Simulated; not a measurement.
# Ti_C in C (Fd-3m), charge 0, part 2 of 2

One charge state (0) of a substitutional impurity in C (Fd-3m), run in a cell of 128 host atoms with 1 C taken out and 1 Ti put in.

Plane-wave PAW DFT, PBEsol; relaxation and single points of a defect supercell.

So far: Set-up; Relaxation, PBEsol.

## 3. Single point

Level of this step: plane-wave PAW DFT, PBEsol; single point of a neutral defect supercell on the structure relaxed with PBEsol; PAW set soft_1.

The relaxed structure is kept and the sampling changed to a 2×2×2 shifted mesh. This run also reports how far each state near the gap is spread, and the spin density at the nuclei.

The sampling is now a 2×2×2 shifted mesh.

File q0_M2.point/input.yaml:

```yaml
crystal:
  checkpoint: "../q0_M2.relax.run"
  host: checkpoint
basis:
  ecutwfc: 420
  xc_grid: 2
hamiltonian:
  xc: pbesol
  pseudopotentials: { kind: paw, paw: { folder: soft_1 }, xc_functional: pbe }
kpoints:
  mp_grid: { grid: [2, 2, 2], shift: [0.5, 0.5, 0.5] }
magnetization:
  spin_polarized: true
  initial_magnetization: 2
  spin_locking: { lock_magnetization: hard }
scf:
  occupations: { method: fermi_dirac, width: 0.01 }
  max_iter: 100
output:
  forces: true
  eigenvalues: true
  charged_corrections:
    epsilon: 5.87
    static_epsilon: 5.87
    defect_position: [0.5, 0.5, 0.5]
  eigenstates: { localisation: true }
  populations: true
  efg: {}
  band_densities: [{ bands: [v1, v1] }, { bands: [c1, c1] }]
  write_density: true
  write_potential: true
  volumetric_format: npy
  elf: true
checkpoint:
  read: "../q0_M2.relax.run"
  write: "../q0_M2.point.run"
  compress: false
  write_wavefunctions: false
  write_every: 100000
```

Run with:

```sh
dft run input.yaml --threads 4 --pin off --max-ram 7536MiB --backend cpu --events-out ev --progress --plain --runs-dir out
```

Numbers of over 12 decimals in the logs are rounded to 6 here.

The program printed:

```text
[...]
crystal.checkpoint: the structure is that of <dir>, a `relax` run, at its step 13: its result, under pbesol at a charge of 0 e; 128 atoms read, 0 with a starting moment; crystal.structure_sha256 for this input is
[...]
Crystal: 128 atoms, lattice volume = 718.100 Å³
Basis set: ecut = 420 eV, 14163 PW (Γ), exchange–correlation on 144×144×144 points (8 copies of the dense FFT grid, shifted against one another)
Bands: 389, of which v1, the nominal top of the filled ones, is band 260 counted from 1 (259 counted from 0)
Symmetry: 1 space group operations
[...]
k-points: 4 of 8 (time reversal used)
[...]
Stability of the state it starts from, as read at its close in the collinear treatment: not read negative (Ritz values of 1 − χ₀K, real part plus size of imaginary part, from 0.54 to 1.2, by its mixing steps under no symmetry); [...]
Starting moments: Σ|m| = 2 μB on 128 of 128 sites; this step starts from the density that it was given
[...]
iter 1 solved again at ethr=5.88e-6 eV; its pass at ethr=3.10e-3 eV (dr2=3.06e-2 eV) is discarded
[...]
SCF iter   7: F=-33789.114452 eV  HF=-33789.114452 eV  |F-HF|=5.75e-10  |Δ(HF+E_count)|=   9.72e-8  Δρ=7.98e-7 (↑7.98e-7 ↓7.67e-7)  dr2=9.03e-9  dr2_m=1.07e-9  M=2.000 μB ∫|m|=2.071 μB  ethr=1.92e-11  ⟨swp⟩=14.0  Hψ=17300  notcnv=0
SCF 1 converged in 7 iterations: F = -33789.114452 eV  dr2 = 9.03e-9
[...]
SCF converged after 7 iterations
[...]
Magnetization: 2.0000 μB (261.0000 up, 259.0000 down)
Absolute magnetization: 2.0730 μB (∫|ρ↑−ρ↓|, with the PAW one-centre terms)
[...]
Per-site moments (μB) at R_I (Å): [(-1.8330555608513705e-5, 0.634296), (0.000460327, 0.634096), (8.094964170494346e-5, 0.633568), [... 125 left out ...]
Free energy (F): -33789.114452 eV
[...]
Internal energy: -33789.114451 eV  (E = F + TS)
E sigma→0 (E₀):  -33789.114452 eV
Entropy (-TS):   -0.000001 eV (-0.000 meV/atom)
Fermi energy:    15.647879 (↑ 16.748941, ↓ 14.361997) eV
[...]
--- Forces (eV/Å), atoms counted from 1 ---
  atom   1  C      0.03332149     0.02884152     0.03322321
  atom   2  C     -0.03245405    -0.03179630    -0.03268687
  [... 51 atoms left out ...]
  atom  54  C     -0.31309703     0.04623737     0.05240620
  [... 22 atoms left out ...]
  atom  77  C      0.04093619     0.06670513     0.04140717
  atom  78  C      0.00293683    -0.08844921     0.00246704
  atom  79  C      0.00783122     0.07864453     0.00005180
  [... 4 atoms left out ...]
  atom  84  C      0.05603749     0.04995044    -0.31031472
  atom  85  Ti     0.14715107    -0.12598326     0.15151222
  atom  86  C     -0.07572566    -0.04155505    -0.07148853
  atom  87  C      0.03785246     0.04943585    -0.03499593
  [... 21 atoms left out ...]
  atom 109  C      0.00068268     0.07760305     0.00888571
  [... 7 atoms left out ...]
  atom 117  C     -0.03410254     0.05053732     0.03869476
  [... 11 atoms left out ...]
  max |Σ_I F_I| component: 5.05e-5 eV/Å
--- PAW observables at the nuclei: V_zz in 10²¹ V/m², potentials from the cell's mean, atoms counted from 1 ---
  [... 106 lines on atoms farther from the defect left out ...]
  atom  54  C  V_zz =    -3.095285   η = 0.2797   by run symmetry: allowed
            electrostatic potential = -420.675951 V   contact ρ = 860.523328 e/Å³   contact ρ_s (e/Å³): all electrons +0.090348, valence +0.309889
  [... 44 lines on atoms farther from the defect left out ...]
  atom  77  C  V_zz =    -0.815892   η = 0.5206   by run symmetry: allowed
[...]
atom  78  C  V_zz =    -4.610545   η = 0.0337   by run symmetry: allowed
[...]
atom  79  C  V_zz =    -0.550664   η = 0.4622   by run symmetry: allowed
[...]
atom  84  C  V_zz =    -3.094191   η = 0.2793   by run symmetry: allowed
[...]
atom  85  Ti V_zz =    -5.281885   η = 0.9196   by run symmetry: allowed
[...]
atom  86  C  V_zz =    -4.487863   η = 0.0122   by run symmetry: allowed
[...]
atom  87  C  V_zz =    -0.550357   η = 0.4124   by run symmetry: allowed
[...]
atom 109  C  V_zz =    -0.551317   η = 0.4620   by run symmetry: allowed
[...]
atom 117  C  V_zz =    -0.549180   η = 0.4133   by run symmetry: allowed
[...]
--- Band table (eV; the first three rows and the last of 8) ---
[...]
[... further k-points left out ...]
--- Löwdin populations: 128 sites ---
  site symbol       q [e]    m [muB]
     0      C      3.9873    -0.0001
     1      C      3.9872     0.0008
  [... 51 atoms left out ...]
    53      C      4.1139     0.2456
  [... 22 atoms left out ...]
    76      C      3.9947     0.0238
    77      C      4.2330    -0.0070
    78      C      3.9787     0.0076
  [... 4 atoms left out ...]
    83      C      4.1139     0.2456
    84     Ti     11.2245     1.0431
    85      C      4.2415    -0.0117
    86      C      3.9782     0.0067
  [... 21 atoms left out ...]
   108      C      3.9787     0.0076
  [... 7 atoms left out ...]
   116      C      3.9782     0.0067
  [... 11 atoms left out ...]
  spilling = 0.003305 (of n_electrons = 520.000000)
--- Band densities, each state counted as filled ---
  window                                       electrons  max residual (eV)  cut levels
  bands: [v1, v1]                    1.000000 + 1.000000             4.6e-4           0
  bands: [c1, c1]                    1.000000 + 1.000000             3.0e-4           0
```

Wall time 3.7 min (4 threads of Arm Neoverse V2, shared host); peak memory 5.6 GiB.

Under PBEsol at a 2×2×2 shifted mesh the largest force component on this structure is 0.31 eV/Å, so it isn't at rest in these settings.

From eigenstates.tsv, first k-point; energies on the run's zero. The participation number counts the atoms that a state is spread over, of 128; bands count from 0.

| spin | band | energy (eV) | occupation | participation | largest share on | share |
| --- | --- | --- | --- | --- | --- | --- |
| down | 253 | 12.801 | 1.00 | 102.1 | C86 | 0.03 |
| down | 254 | 13.079 | 1.00 | 16.9 | C54 | 0.14 |
| down | 255 | 13.237 | 1.00 | 32.8 | C78 | 0.15 |
| down | 256 | 13.352 | 1.00 | 113.7 | C84 | 0.02 |
| down | 257 | 13.825 | 1.00 | 11.3 | C86 | 0.23 |
| down | 258 | 14.008 | 1.00 | 10.5 | C78 | 0.21 |
| down | 259 | 14.762 | 0.00 | 8.9 | Ti85 | 0.19 |
| down | 260 | 17.298 | 0.00 | 3.1 | Ti85 | 0.56 |
| down | 261 | 17.666 | 0.00 | 4.7 | Ti85 | 0.45 |
| down | 262 | 18.118 | 0.00 | 73.1 | Ti85 | 0.07 |
| down | 263 | 18.146 | 0.00 | 26.6 | Ti85 | 0.17 |
| up | 255 | 13.173 | 1.00 | 30.0 | C78 | 0.15 |
| up | 256 | 13.300 | 1.00 | 100.5 | C54 | 0.03 |
| up | 257 | 13.668 | 1.00 | 13.8 | C86 | 0.21 |
| up | 258 | 13.883 | 1.00 | 11.7 | Ti85 | 0.19 |
| up | 259 | 14.225 | 1.00 | 11.0 | Ti85 | 0.18 |
| up | 260 | 16.601 | 1.00 | 2.5 | Ti85 | 0.63 |
| up | 261 | 16.858 | 0.00 | 2.7 | Ti85 | 0.61 |
| up | 262 | 17.908 | 0.00 | 11.7 | Ti85 | 0.27 |
| up | 263 | 17.995 | 0.00 | 51.9 | Ti85 | 0.09 |
| up | 264 | 18.202 | 0.00 | 81.4 | Ti85 | 0.06 |
| up | 265 | 18.244 | 0.00 | 117.9 | C115 | 0.01 |

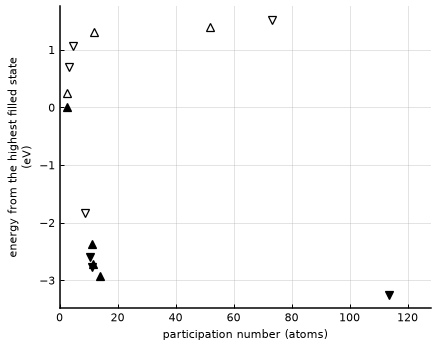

States next to the filling edge at the first k-point: energy against spread. Filled marks are occupied, open marks empty; triangles up and down are the spins.

Under PBEsol at the first k-point of a 2×2×2 shifted mesh, the highest filled state is spin up, spread over 3 of 128 atoms, and the lowest empty one, 1.84 eV below it, is spin down, spread over 9 of 128 atoms.

Löwdin populations of the atoms near the centre, and their excess over far atoms of the same element, which can also hold differences between inequivalent host sites (the log counts sites from 0):

| atom | distance from the centre (Å) | electrons | excess |
| --- | --- | --- | --- |
| Ti85 | 0.31 | 11.224 | - |
| C86 | 1.71 | 4.241 | 0.254 |
| C78 | 1.73 | 4.233 | 0.246 |
| C54 | 1.96 | 4.114 | 0.126 |
| C84 | 1.96 | 4.114 | 0.126 |
| C87 | 2.53 | 3.978 | -0.009 |
| C79 | 2.53 | 3.979 | -0.009 |
| C117 | 2.53 | 3.978 | -0.009 |

The largest moments in the atoms' spheres: Ti85 0.59, C84 0.12, C54 0.12, C90 0.02, C30 0.02, C22 0.01 μB.

Isotropic hyperfine couplings from the contact spin densities (Fermi contact term with core polarisation, no dipolar part), the largest:

```
atom  isotope  distance from the centre (Å)  contact spin density (e/Å³)  A (MHz)
 C77      13C                          2.55                        0.361     30.1
 C93      13C                          2.55                        0.344     28.6
 C46      13C                          2.95                        0.119      9.9
 C76      13C                          2.95                        0.118      9.8
 C90      13C                          3.92                        0.114      9.5
 C30      13C                          3.92                        0.113      9.4
 C92      13C                          2.96                        0.113      9.4
 C62      13C                          2.96                        0.112      9.4
 C22      13C                          3.91                       0.0958      8.0
 C82      13C                          3.92                       0.0958      8.0
```

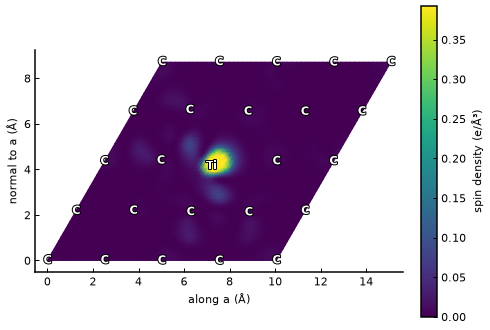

Spin density in the ac plane at fractional y = 0.500, through the centre, with atoms of C and Ti within 0.45 Å of it.

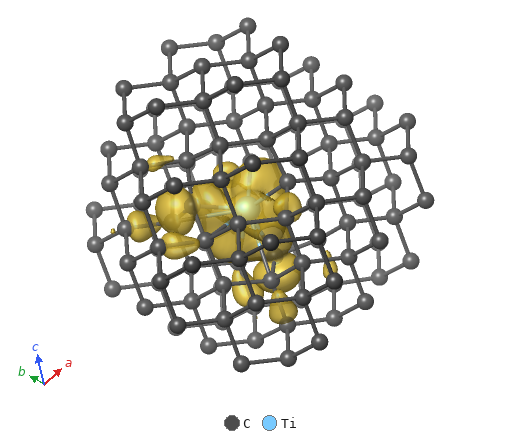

Surface of spin density = 0.02 e/Å³, which holds about 70 % of the integral of its size. Atoms within 5.5 Å of the centre are drawn.

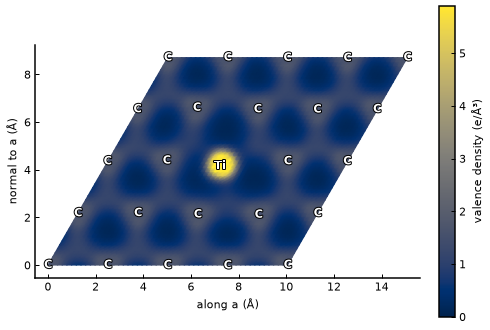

Valence density in the ac plane at fractional y = 0.500, through the centre, with atoms of C and Ti within 0.45 Å of it. It is the smooth field of the valence electrons, not physical close to the nuclei.

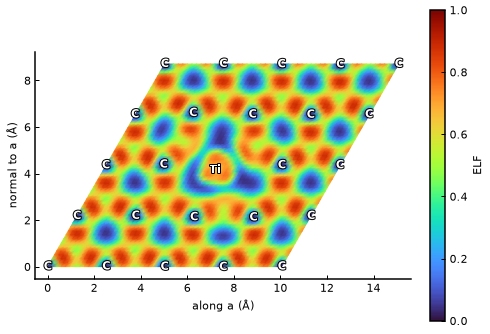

ELF in the ac plane at fractional y = 0.500, through the centre, with atoms of C and Ti within 0.45 Å of it. It is the smooth field of the valence electrons, not physical close to the nuclei.

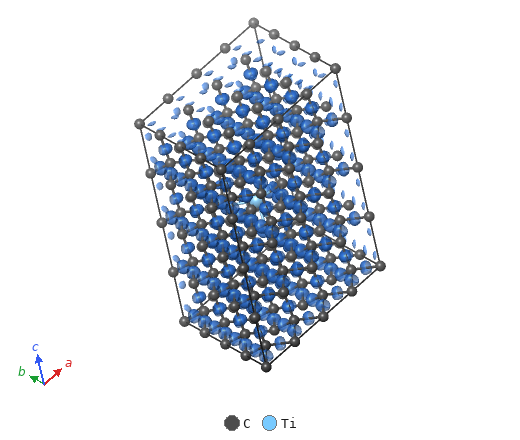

Surface of ELF = 0.85. Bonds to atoms that aren't drawn are left out.

From the caveats of place-levels on the PBEsol run of this state at a 2×2×2 shifted mesh, each cut to its opening words:

- charge 0 (2 μB): its moments are held at its close (magnetization.spin_locking), by a field of 0.984 eV a Bohr magneton, and its energy and levels are of the state that this [...]

## 4. What came out

* charge: 0
* total moment: 2.00 μB, locked in the input
* energy over the lowest state of this charge, uncorrected: 2.52 eV
* energy gained in the first finished relaxation of this state as set up: 15.95 eV, from the randomly displaced start
* largest displacement from the ideal sites: 0.42 Å
* neighbours of Ti85: C 1.81, C 1.81, C 1.90, C 1.93, C 2.33, C 2.34, C 2.37, C 2.37 Å
* move of Ti85 off its site: 0.30 Å
* highest filled state at the first k-point: spin up, spread over 3 of 128 atoms
* lowest empty state at the first k-point: 1.84 eV below it, spin down, spread over 9 of 128 atoms

At charge 0 the cell relaxes by 15.95 eV from its start (a figure that depends in part on that start) in its first finished relaxation; after the last one (PBEsol) atoms stand up to 0.42 Å from the ideal sites; at the first k-point the highest filled state is spread over 3 of 128 atoms and the lowest empty one lies 1.84 eV below it. place-levels (PBEsol) holds charge 0 at 0 μB (lowest) and 2 μB (2.52 eV over the lowest), and puts (+1/0) at 0.00 eV (with band filling) and (0/−1) at 3.66 eV above the valence top, with a gap of 4.02 eV. Another run of this charge, with another spin or start, lies 2.52 eV lower under PBEsol at a 2×2×2 shifted mesh, so this is not the ground state. The energy fell by 15.948 eV from the randomly displaced start; against the sites as typed, C84 ends farthest off, by 0.42 Å, once the mean shift is taken out. What this leaves open: PBEsol makes the gap too small and tends to spread out bound carriers; force components of up to 0.31 eV/Å remain in a run at the final settings.

[Logs are printed without paths, hosts, clocks, repeated set-up lines and the standing remarks that a program may print on its own settings, such as how far it seeks lower states.]

[Hosts, paths, dates, database ids (printed as entryN), source tags and the programs' standing remarks are cut or masked in the printed files.]

[A defect's name tells the site on which it was built; relaxed atoms can leave that site.]

[For some hosts the program warned that the k-mesh of the response run may be too coarse for force constants and the static dielectric constant; such warnings are not shown here.]
